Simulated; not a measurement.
# N₂: density of states around the gap, and what it means for S

N₂, tetragonal, space group P4₂/mnm (No. 136); a = 3.715 Å and c = 4.960 Å. The bands were computed in the unnamed code with LDA on 16 × 16 × 12 k-points. The Boltzmann equation is solved for rigid bands with a constant relaxation time τ. The cell was relaxed with the same functional.

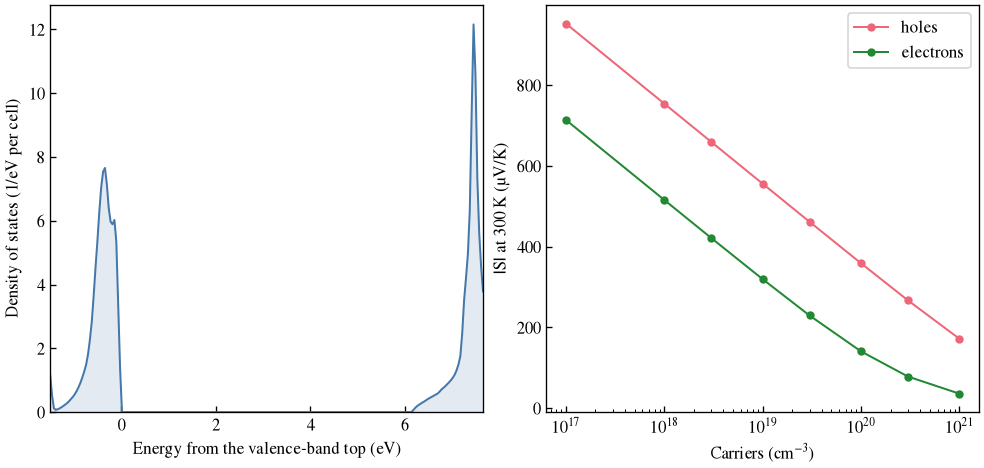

The computed gap is 6.17 eV; gaps from LDA are as a rule too small. Within 0.3 eV of the edges of the gap the cell has 1.5 states below and 0.073 above, both spins counted. Where an edge holds more states, the same number of carriers leaves the Fermi level further out of the band, so |S| is larger for holes: 359 against 141 µV/K for electrons at 10²⁰ cm⁻³. Whether N₂ takes this structure at room conditions isn't tested here.

Wall times in the study that this comes from, which may hold more runs than are used here (unnamed code, LDA, N, 4 atoms, cutoff 420 eV), all on 2 threads of Arm Neoverse V2, shared host:

| run | k-mesh | dense mesh | runs | wall time |
| --- | --- | --- | --- | --- |
| SCF | 4×4×4 | – | 1 | 0.59 s |
| cell relaxation | 6×6×4 | – | 1 | 7.8 s |
| cell relaxation | 6×6×6 | – | 2 | 7.5 to 9.9 s each |
| SCF, dense-mesh levels and bands, from a saved state | 6×6×6 | 16×16×12 | 1 | 7.4 s |
| SCF and states at listed k-points, from a saved state | 6×6×6 | – | 1 | 3.2 s |
